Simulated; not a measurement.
# How many bands does the GW gap of CaSnO3 (R-3) need?

Wanted: a G0W0 gap for CaSnO3 (R-3) that is converged in bands and cutoff, or an estimate of the limit.

Calculated with an electronic-structure code; G0W0 on LDA, plane waves, PAW.

### 1. Starting point

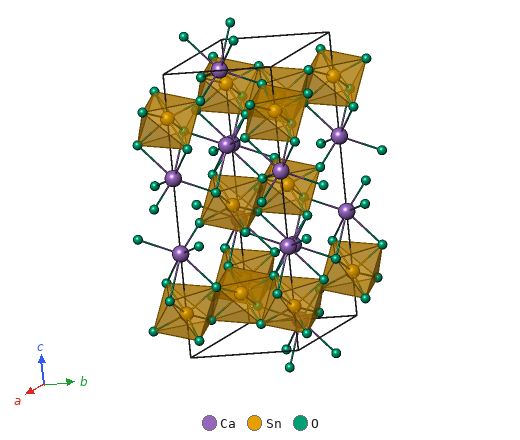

Start, viewed slightly off an axis; calcium purple, tin orange, oxygen teal. This picture shows the conventional cell, with its axes. Some periodic images of atoms are drawn too.

The cell and positions come from the Crystallography Open Database and are kept as given unless a step says otherwise. The default PAW set here is soft_2. Its files were made with PBE.

### 2. 140 empty bands, screening to 60 eV

Now the one-shot GW correction: screening in the RPA, then the self-energy of the levels asked for.

input.yaml reads:

```yaml
crystal:
  lattice:
    - [2.7435189152, 1.5839713842, 5.0955018022]
    - [-2.7435189152, 1.5839713842, 5.0955018022]
    - [0.0, -3.1679427685, 5.0955018022]
  atoms:
    - { symbol: Ca, position: [0.633, 0.633, 0.633] }
    - { symbol: Ca, position: [0.367, 0.367, 0.367] }
    - { symbol: Sn, position: [0.8447, 0.8447, 0.8447] }
    - { symbol: Sn, position: [0.1553, 0.1553, 0.1553] }
    - { symbol: O, position: [0.8, 0.04, 0.447] }
    - { symbol: O, position: [0.04, 0.447, 0.8] }
    - { symbol: O, position: [0.447, 0.8, 0.04] }
    - { symbol: O, position: [0.2, 0.96, 0.553] }
    - { symbol: O, position: [0.96, 0.553, 0.2] }
    - { symbol: O, position: [0.553, 0.2, 0.96] }
kpoints:
  mp_grid: { grid: [4, 4, 4] }
hamiltonian:
  xc: lda
scf:
  occupations: { method: fixed }
gw:
  n_empty_bands: 140
  ecut_chi: 60
  qp_bands: [v3, c3]
  qp_kpoints: band_edges
  screening: { model: contour_deformation }
```

Started as:

```console
$ dft run input.yaml --threads 3 --pin off --max-ram 64512MiB --backend cuda --events-out ev --progress --plain --runs-dir out --devices 1 --max-vram 24GiB  # rebuilt from the run's record
```

Numbers of over 12 decimals in the logs are rounded to 6 here.

Output:

```text
GPUs: using 1 of 1 available (devices: 1).
Engine: dft, x86_64-unknown-linux-gnu
Pseudopotentials: kind: paw
Pseudopotential: Ca, paw, valence charge 10, recommended cutoff 420 eV (normal), Ca.paw
Pseudopotential: Sn, paw, valence charge 14, recommended cutoff 420 eV (normal), Sn.paw
Pseudopotential: O, paw, valence charge 6, recommended cutoff 420 eV (normal), O.paw
Functional definition: SPW92
  exchange = slater_x
  correlation = pw_c
device memory: the entry about to start is reckoned to put 3.6 GiB on a device that reports 58.9 GiB free (of which the cap on the GPU budget leaves the run 24.0 GiB)
GPU FFT provider: cuFFT
GPU libraries: cuBLAS 13.8.2, cuFFT 12.4.0, cuSOLVER 12.3.4
Crystal: 10 atoms, lattice volume = 132.860 Å³
Basis set: ecut = 420 eV, 2579 PW (Γ)
Bands: 52, of which v1, the nominal top of the filled ones, is band 42 counted from 1 (41 counted from 0)
Symmetry: 6 space group operations
Space group: R-3 (ITA 148), of the structure as read, at distance tolerance 5.1e-5 Å
k-points: 14 of 64
Non-local potential: Ca, projectors of the file, l = 0: 3, l = 1: 2, l = 2: 2
Non-local potential: Sn, projectors of the file, l = 0: 2, l = 1: 2, l = 2: 2, l = 3: 2
Non-local potential: O, projectors of the file, l = 0: 2, l = 1: 2, l = 2: 1
PAW form: soft (Blöchl's): semilocal exchange-correlation on the pseudo side does not see the compensation charge
PAW frozen core: Ca, regenerated for the run's functional, and the local potential with it (the file was generated under x = pbe(κ = 0.804, μ = 0.219515), c = pbe(β = 0.066725))
PAW frozen core: Sn, regenerated for the run's functional, and the local potential with it (the file was generated under x = pbe(κ = 0.804, μ = 0.219515), c = pbe(β = 0.066725))
PAW frozen core: O, regenerated for the run's functional, and the local potential with it (the file was generated under x = pbe(κ = 0.804, μ = 0.219515), c = pbe(β = 0.066725))
PAW one-centre angular grid: Ca, 110 points (default); XC on 64 Gauss nodes
PAW one-centre angular grid: Sn, 590 points (default); XC on 64 Gauss nodes
PAW one-centre angular grid: O, 110 points (default); XC on 64 Gauss nodes
Initial density: superposition of atomic densities (neutral atoms: chi_scale 0, normalization atom), corrected by the library's trained network
Initial wavefunctions: pseudopotential atomic-orbital guess
GPU buffer pool allocated for 91125 grid points (all kernels)
GPU transforms: local potential and band sums: pruned to the plane-wave sphere, on 45×45×45
Functional: x = slater, c = lda
SCF iter   1: F=—  HF=-18643.986096 eV  |F-HF|=—  |Δ(HF+E_count)|=         —  Δρ=1.64e-2  dr2=3.13e-1  ethr=1.77e-3  ⟨swp⟩=5.7  Hψ=2691  notcnv=0  defer=106
preconditioner: auto → Resta (q_TF=auto, 2.528 Å⁻¹)  ε∞=3.6  [insulator: Δε(μ)=3.115 eV  Ē_g=17.738 eV  n_scr=34 (ndim 8)  ℏωp=28.8 eV  f_vac=0.048  ε∞_Penn≈3.6]
SCF iter   2: F=—  HF=-18643.903733 eV  |F-HF|=—  |Δ(HF+E_count)|=   8.24e-2  Δρ=4.86e-3  dr2=1.25e-2  ethr=3.72e-4  ⟨swp⟩=2.0  Hψ=1107  notcnv=0  defer=111
SCF iter   3: F=—  HF=-18643.900025 eV  |F-HF|=—  |Δ(HF+E_count)|=   3.71e-3  Δρ=2.07e-3  dr2=3.33e-3  ethr=1.49e-5  ⟨swp⟩=2.7  Hψ=1348  notcnv=0  defer=112
SCF iter   4: F=—  HF=-18643.899282 eV  |F-HF|=—  |Δ(HF+E_count)|=   7.43e-4  Δρ=9.63e-4  dr2=8.19e-4  ethr=3.97e-6  ⟨swp⟩=1.9  Hψ=699  notcnv=0  defer=112
SCF iter   5: F=—  HF=-18643.899020 eV  |F-HF|=—  |Δ(HF+E_count)|=   2.62e-4  Δρ=2.07e-4  dr2=5.11e-5  ethr=9.75e-7  ⟨swp⟩=2.1  Hψ=1257  notcnv=0  defer=112
SCF iter   6: F=—  HF=-18643.899010 eV  |F-HF|=—  |Δ(HF+E_count)|=   9.55e-6  Δρ=2.55e-5  dr2=1.04e-6  ethr=6.08e-8  ⟨swp⟩=2.5  Hψ=1308  notcnv=0  defer=84
SCF iter   7: F=-18643.899010 eV  HF=-18643.899010 eV  |F-HF|=2.62e-10  |Δ(HF+E_count)|=   1.02e-7  Δρ=4.37e-6  dr2=3.25e-8  ethr=1.19e-10  ⟨swp⟩=14.9  Hψ=3671  notcnv=0
SCF 1 converged in 7 iterations: F = -18643.899010 eV  dr2 = 3.25e-8
  greatest PAW one-centre occupation: 0.998 electrons in one spin orbital (limit 2), on the Sn atom at site 3 (counted from 0), in its partial waves of l = 2
device memory: the entry about to start is reckoned to put 4.5 GiB (of the 4.6 GiB reckoned in all, the device holds 0.1 GiB already) on a device that reports 58.8 GiB free (of which the cap on the GPU budget leaves the run 24.0 GiB)
NSCF: frozen V_eff on 14 k-points
the band table was solved once the SCF had ended and its energy, with any forces and stress, was formed, with the checks that follow a solve (2875 applications of the Hamiltonian). They found nothing against the state; the energy, forces and stress were not computed again (output.eigenvalues in the input reference)
device memory: the entry about to start is reckoned to put 4.0 GiB on a device that reports 58.9 GiB free (of which the cap on the GPU budget leaves the run 24.0 GiB)
NSCF: frozen V_eff on 14 k-points
G₀W₀ screening: q 1/14
[... further progress lines ...]
device memory: the entry about to start is reckoned to put 1.1 GiB on a device that reports 60.2 GiB free (of which the cap on the GPU budget leaves the run 24.0 GiB)
NSCF: frozen V_eff on 1 k-points
device memory: the entry about to start is reckoned to put 1.1 GiB on a device that reports 60.2 GiB free (of which the cap on the GPU budget leaves the run 24.0 GiB)
NSCF: frozen V_eff on 1 k-points
device memory: the entry about to start is reckoned to put 1.1 GiB on a device that reports 60.2 GiB free (of which the cap on the GPU budget leaves the run 24.0 GiB)
NSCF: frozen V_eff on 1 k-points
SCF converged after 7 iterations
Free energy (F): -18643.899010 eV
Harris-Foulkes:  -18643.899010 eV  (|F-HF|=2.62e-10)
Internal energy: -18643.899010 eV  (E = F + TS)
E sigma→0 (E₀):  -18643.899010 eV
Fermi energy:    7.351563 eV
--- Per-component energies (eV) ---
  E_band       = -392.551379
  E_kinetic    = 1992.322725
  E_local      = -5371.677290  (includes V_loc(G=0)·N_el)
  E_nonlocal   = 384.648272
  E_hartree    = 2399.593378
  E_xc         = -1462.599989
  E_vxc        = -1097.516923  (∫ρ·V_xc dr)
  E_paw        = -10529.076309  (= ΣΔE_a)
  E_vpaw       = -1099.533841  (= ΣTr[D̂ρ^β])
  E_aug_tail   = 0.014891  (compensation charges beyond the density's cutoff)
  E_ewald      = -6059.122345
  E_core_change = 1.997657  (= ΣΔE_core)
  E_smearing   = -0.000000  (= −TS)
  E_closure    = 0.000000  (closes the sum)
  Σ components = -18643.899010   (vs F -18643.899010, Δ=0.00e0)
--- Band table (eV; the first three rows and the last of 14) ---
  k-point 0: bands = [... 38 lower, 6.9840, 7.0036, 7.0333, 7.0333, 10.6193, 13.8417, 14.0751, 14.0751, ... 6 higher]
  k-point 1: bands = [... 38 lower, 6.9715, 7.0465, 7.1306, 7.2427, 11.6545, 13.5907, 13.7833, 13.9021, ... 6 higher]
  k-point 2: bands = [... 38 lower, 7.0180, 7.1282, 7.1534, 7.1701, 12.8994, 13.4098, 13.8443, 13.8680, ... 6 higher]
  k-point 13: bands = [... 38 lower, 7.1451, 7.1451, 7.1512, 7.1512, 12.0188, 13.7407, 14.2604, 14.2604, ... 6 higher]
--- G₀W₀: contour deformation, 6 samples at zero and on the imaginary axis and 2 off it, 64 q-points, 140 empty bands' worth ---
  eigenvalues of the whole cell's RPA ε∞ on this k-mesh (on a slab, of 1 + 4πα/V) = 3.4561, 3.8550, 3.8550; static W/v taken at q = 0 is 0.268195
  gw.qp_kpoints: band_edges: 14 of 14 stored k-points solved, in 1 pass; an edge of the gap read off the rows below is read off those points alone
  `?` marks the rows in doubt; gw_qp.tsv's column doubts and the gw_qp event give each row's grounds
    ik  band        ε_KS         Σx   Σc(E_QP)       V_xc       Z   E_QP_lin       E_QP  E_QP is
     0    40      7.0036   -25.7752     4.8258   -20.5762  0.7660     6.6287     6.6305  root
     0    41      7.0333   -25.9221     4.7056   -20.8041  0.7691     6.6187     6.6209  root
     0    42      7.0333   -25.9221     4.7056   -20.8041  0.7691     6.6187     6.6209  root
     0    43     10.6193   -11.4257    -3.2891   -15.9957  0.8354    11.9118    11.9002  root
     0    44     13.8417    -7.6479    -4.6660   -14.6201  0.8170    16.2266    16.1479  root
     0    45     14.0751    -8.4121    -4.8293   -15.6936  0.8130    16.6222    16.5272  root
     1    40      7.0465   -25.9675     4.8208   -20.7243  0.7675     6.6217     6.6241  root
     1    41      7.1306   -25.8931     4.8014   -20.6620  0.7669     6.6985     6.7009  root
     1    42      7.2427   -26.2851     4.7266   -21.1753  0.7693     6.8576     6.8595  root
     1    43     11.6545   -12.7015    -3.2356   -17.4485  0.8245    13.1844    13.1659  root
     1    44     13.5907    -7.4443    -4.5203   -14.1380  0.8229    15.8273    15.7642  root
     1    45     13.7833    -8.6133    -4.6608   -15.6142  0.8167    16.2026    16.1234  root
     2    40      7.1282   -26.1134     4.8714   -20.8138  0.7664     6.6976     6.7000  root
     2    41      7.1534   -25.9231     4.8506   -20.6202  0.7670     6.6985     6.7012  root
     2    42      7.1701   -25.7592     4.9156   -20.3773  0.7650     6.7010     6.7039  root
     2    43     12.8994   -12.8554    -3.6959   -18.4519  0.8156    14.8390    14.8000  root
     2    44     13.4098    -9.3512    -4.3050   -15.8114  0.8220    15.6225    15.5649  root
     2    45     13.8443    -8.3821    -4.7286   -15.4995  0.8136    16.3205    16.2332  root
     3    40      6.9694   -25.9194     4.7273   -20.8191  0.7681     6.5947     6.5965  root
     3    41      7.1841   -26.0701     4.7572   -20.8917  0.7683     6.7606     6.7629  root
     3    42      7.3408   -26.3368     4.8037   -21.1354  0.7686     6.9410     6.9430  root
     3    43     11.7504   -12.7344    -3.3188   -17.6392  0.8242    13.3573    13.3363  root
     3    44     13.4312    -7.2693    -4.5141   -13.9197  0.8248    15.6271    15.5675  root
     3    45     13.8930    -8.4450    -4.7195   -15.5661  0.8151    16.3813    16.2945  root
[...]
12    43     12.9456   -11.7146    -4.0429   -17.8985  0.8201    15.1386    15.0867  root
    12    44     13.3026   -10.7599    -4.1940   -17.1213  0.8178    15.5277    15.4698  root
    12    45     13.6936    -8.0672    -4.5027   -14.7592  0.8191    15.9493    15.8829  root
    13    40      7.1451   -26.0513     4.7195   -20.9156  0.7701     6.7267     6.7289  root
    13    41      7.1512   -26.3075     4.7859   -21.1229  0.7680     6.7504     6.7524  root
    13    42      7.1512   -26.3075     4.7859   -21.1229  0.7680     6.7504     6.7524  root
    13    43     12.0188   -13.6685    -3.4216   -18.8346  0.8204    13.7904    13.7631  root
    13    44     13.7407   -10.6704    -3.6558   -15.8761  0.8196    15.3175    15.2905  root
    13    45     14.2604    -8.4317    -4.9543   -15.9282  0.8096    16.9130    16.8026  root ?
```

Wall time 16 s (1 × NVIDIA H100 80GB HBM3 (shared by 3 runs) with 3 threads of AMD EPYC 7R13 (Zen 3), shared host); peak memory 1.3 GiB.

Reading the cycles: dr2 is the Hartree energy of the density residual (eV), the measure of convergence; HF is the Harris–Foulkes estimate of the energy, which meets the free energy F at convergence.

This step gave:

| Item | Value |
| --- | --- |
| bands summed | 182 |
| RPA ε∞ on this mesh (eigenvalues) | 3.456, 3.855, 3.855 |
| plane waves in the screening matrix | 145 |
| q-points in the mesh | 64 |
| G0W0 gap on the mesh | 4.957 eV |
| k of the valence top | 0, 0.25, 0.25 |
| k of the conduction bottom | 0, 0, 0 |
| starting gap on the mesh | 3.268 eV |
| Z at the valence top | 0.7686 |
| Z at the conduction bottom | 0.8354 |
| least direct G0W0 gap on the computed points | 5.270 eV |

The gap on the mesh goes from 3.27 eV to 4.96 eV, a correction of +1.69 eV. Between the two edge states, bare exchange in place of the xc potential would open the gap by 9.77 eV, and correlation takes back 8.09 eV.

### 3. 396 empty bands, screening to 120 eV

Bands and screening cutoff are moved together, since each hides the error of the other.

Changes to input.yaml since step 2:

```diff
@@ -23,4 +23,4 @@
 gw:
-  n_empty_bands: 140
-  ecut_chi: 60
+  n_empty_bands: 396
+  ecut_chi: 120
   qp_bands: [v3, c3]
```

Output:

```text
GPUs: using 1 of 1 available (devices: 1).
[...]
GPU FFT provider: cuFFT
GPU libraries: cuBLAS 13.8.2, cuFFT 12.4.0, cuSOLVER 12.3.4
Crystal: 10 atoms, lattice volume = 132.860 Å³
Basis set: ecut = 420 eV, 2579 PW (Γ)
Bands: 52, of which v1, the nominal top of the filled ones, is band 42 counted from 1 (41 counted from 0)
Symmetry: 6 space group operations
[...]
k-points: 14 of 64
[...]
GPU buffer pool allocated for 91125 grid points (all kernels)
[...]
SCF iter   1: F=—  HF=-18643.986096 eV  |F-HF|=—  |Δ(HF+E_count)|=         —  Δρ=1.64e-2  dr2=3.13e-1  ethr=1.77e-3  ⟨swp⟩=5.7  Hψ=2691  notcnv=0  defer=106
[...]
SCF iter   7: F=-18643.899010 eV  HF=-18643.899010 eV  |F-HF|=2.62e-10  |Δ(HF+E_count)|=   1.02e-7  Δρ=4.37e-6  dr2=3.25e-8  ethr=1.19e-10  ⟨swp⟩=14.9  Hψ=3671  notcnv=0
SCF 1 converged in 7 iterations: F = -18643.899010 eV  dr2 = 3.25e-8
[...]
NSCF: frozen V_eff on 14 k-points
[...]
G₀W₀ screening: q 1/14
[... further progress lines ...]
[...]
SCF converged after 7 iterations
Free energy (F): -18643.899010 eV
[...]
Internal energy: -18643.899010 eV  (E = F + TS)
E sigma→0 (E₀):  -18643.899010 eV
Fermi energy:    7.351563 eV
[...]
--- Band table (eV; the first three rows and the last of 14) ---
  k-point 0: bands = [... 38 lower, 6.9840, 7.0036, 7.0333, 7.0333, 10.6193, 13.8417, 14.0751, 14.0751, ... 6 higher]
  k-point 1: bands = [... 38 lower, 6.9715, 7.0465, 7.1306, 7.2427, 11.6545, 13.5907, 13.7833, 13.9021, ... 6 higher]
  k-point 2: bands = [... 38 lower, 7.0180, 7.1282, 7.1534, 7.1701, 12.8994, 13.4098, 13.8443, 13.8680, ... 6 higher]
  k-point 13: bands = [... 38 lower, 7.1451, 7.1451, 7.1512, 7.1512, 12.0188, 13.7407, 14.2604, 14.2604, ... 6 higher]
[...]
0    40      7.0036   -25.7752     4.5074   -20.5762  0.7599     6.3058     6.3121  root
     0    41      7.0333   -25.9221     4.3973   -20.8041  0.7627     6.3059     6.3127  root
     0    42      7.0333   -25.9221     4.3973   -20.8041  0.7627     6.3059     6.3127  root
     0    43     10.6193   -11.4257    -3.4676   -15.9957  0.8294    11.7296    11.7217  root
     0    44     13.8417    -7.6479    -4.9124   -14.6201  0.8151    15.9600    15.9015  root
     0    45     14.0751    -8.4121    -5.0924   -15.6936  0.8106    16.3342    16.2641  root
     1    40      7.0465   -25.9675     4.5138   -20.7243  0.7614     6.3100     6.3171  root
     1    41      7.1306   -25.8931     4.5024   -20.6620  0.7605     6.3947     6.4018  root
[...]
13    42      7.1512   -26.3075     4.4723   -21.1229  0.7615     6.4322     6.4388  root
    13    43     12.0188   -13.6685    -3.7318   -18.8346  0.8136    13.4698    13.4529  root
    13    44     13.7407   -10.6704    -3.9102   -15.8761  0.8149    15.0535    15.0361  root
    13    45     14.2604    -8.4317    -5.2198   -15.9282  0.8074    16.6187    16.5371  root
```

Run time: 23 s. Hardware: 1 × NVIDIA H100 80GB HBM3 (shared by 3 runs) with 3 threads; peak memory 1.8 GiB.

Numbers from this step:

```
bands summed                                 : 438
RPA ε∞ on this mesh (eigenvalues)            : 3.413, 3.801, 3.801
plane waves in the screening matrix          : 399
q-points in the mesh                         : 64
G0W0 gap on the mesh                         : 5.091 eV
k of the valence top                         : 0, 0.25, 0.25
k of the conduction bottom                   : 0, 0, 0
starting gap on the mesh                     : 3.268 eV
Z at the valence top                         : 0.7620
Z at the conduction bottom                   : 0.8294
least direct G0W0 gap on the computed points : 5.409 eV
```

Against the run with 4×4×4 mesh, 140 empty bands, screening to 60 eV, the gap moves by +0.13 eV.

### 4. 853 empty bands, screening to 200 eV

Changes to input.yaml since step 3:

```diff
@@ -23,4 +23,4 @@
 gw:
-  n_empty_bands: 396
-  ecut_chi: 120
+  n_empty_bands: 853
+  ecut_chi: 200.0
   qp_bands: [v3, c3]
```

Output:

```text
GPUs: using 1 of 1 available (devices: 1).
[...]
GPU FFT provider: cuFFT
GPU libraries: cuBLAS 13.8.2, cuFFT 12.4.0, cuSOLVER 12.3.4
Crystal: 10 atoms, lattice volume = 132.860 Å³
Basis set: ecut = 420 eV, 2579 PW (Γ)
Bands: 52, of which v1, the nominal top of the filled ones, is band 42 counted from 1 (41 counted from 0)
Symmetry: 6 space group operations
[...]
k-points: 14 of 64
[...]
1    41      7.1306   -25.8931     4.2582   -20.6620  0.7571     6.1446     6.1577  root
[...]
13    42      7.1512   -26.3075     4.2190   -21.1229  0.7581     6.1730     6.1856  root
    13    43     12.0188   -13.6685    -3.9625   -18.8346  0.8108    13.2335    13.2222  root
    13    44     13.7407   -10.6704    -4.0812   -15.8761  0.8129    14.8778    14.8652  root
    13    45     14.2604    -8.4317    -5.3539   -15.9282  0.8064    16.4730    16.4030  root
[key lines of the parts left out:]
SCF converged after 7 iterations
Free energy (F): -18643.899010 eV
Fermi energy:    7.351563 eV
```

Elapsed: 86 s, on 1 × NVIDIA H100 80GB HBM3 (shared by 3 runs) with 3 threads; peak memory 3.5 GiB.

This step gave:

- bands summed: 895
- RPA ε∞ on this mesh (eigenvalues): 3.399, 3.782, 3.782
- plane waves in the screening matrix: 851
- G0W0 gap on the mesh: 5.184 eV
- k of the valence top: 0, 0.25, 0.25
- k of the conduction bottom: 0, 0, 0
- starting gap on the mesh: 3.268 eV
- least direct G0W0 gap on the computed points: 5.495 eV

Against the run with 4×4×4 mesh, 396 empty bands, screening to 120 eV, the gap moves by +0.09 eV.

### 5. Changing the k mesh: 2×2×2 mesh, 396 empty bands, screening to 120 eV

Only the mesh changes. It samples the long-range screening, which converges on its own terms. Bands and cutoff differ from the step before, so it is read against an earlier run that matches them.

Changes to input.yaml since step 4:

```diff
@@ -17,3 +17,3 @@
 kpoints:
-  mp_grid: { grid: [4, 4, 4] }
+  mp_grid: { grid: [2, 2, 2] }
 hamiltonian:
@@ -23,4 +23,4 @@
 gw:
-  n_empty_bands: 853
-  ecut_chi: 200.0
+  n_empty_bands: 396
+  ecut_chi: 120
   qp_bands: [v3, c3]
```

Output:

```text
GPUs: using 1 of 1 available (devices: 1).
[...]
concurrent solve slots: 2 of 3 are kept, ahead of what memory takes: no pass of the eigensolver takes more rounds on 2
[...]
GPU FFT provider: cuFFT
GPU libraries: cuBLAS 13.8.2, cuFFT 12.4.0, cuSOLVER 12.3.4
Crystal: 10 atoms, lattice volume = 132.860 Å³
Basis set: ecut = 420 eV, 2579 PW (Γ)
[...]
1    41      7.1546   -25.9870     4.6241   -20.6202  0.7566     6.4037     6.4120  root
[...]
3    42      7.1523   -26.3976     4.5628   -21.1228  0.7570     6.4329     6.4404  root
     3    43     12.0189   -13.5195    -3.8895   -18.8343  0.8067    13.4666    13.4441  root
     3    44     13.7418   -10.5778    -4.0266   -15.8770  0.8075    15.0325    15.0143  root
     3    45     14.2622    -8.4108    -5.2949   -15.9269  0.8024    16.5778    16.4833  root
[key lines of the parts left out:]
SCF converged after 7 iterations
Free energy (F): -18643.886307 eV
Fermi energy:    7.171333 eV
```

The job ended after 5.2 s (1 × NVIDIA H100 80GB HBM3 (shared by 3 runs) with 3 threads; peak memory 1.3 GiB).

This step gave:

- bands summed: 438
- RPA ε∞ on this mesh (eigenvalues): 3.553, 3.967, 3.967
- plane waves in the screening matrix: 399
- G0W0 gap on the mesh: 5.291 eV
- k of the valence top: -0.5, -0.5, -0.5
- k of the conduction bottom: 0, 0, 0
- starting gap on the mesh: 3.448 eV
- least direct G0W0 gap on the computed points: 5.416 eV

Against the run with 4×4×4 mesh, 396 empty bands, screening to 120 eV, the gap moves by +0.20 eV, while the start moved by +0.18 eV. A band edge is found at another k point on this mesh.

(Continued in part 2 of 2.)

[Paths, hosts, dates, memory and timing lines, banners, echoed tables and standing remarks are left out of the program output.]

[Logs are printed without paths, hosts, clocks, repeated set-up lines and the standing remarks that a program may print on its own settings, such as how far it seeks lower states.]

[Runs of the session that timed out or met a known fault of the program may be left out.]

[Cells called generated may have been cut or substituted from an entry of the Crystallography Open Database or the Materials Project.]

[Hosts, paths, dates, database ids (printed as entryN), source tags and the programs' standing remarks are cut or masked in the printed files.]
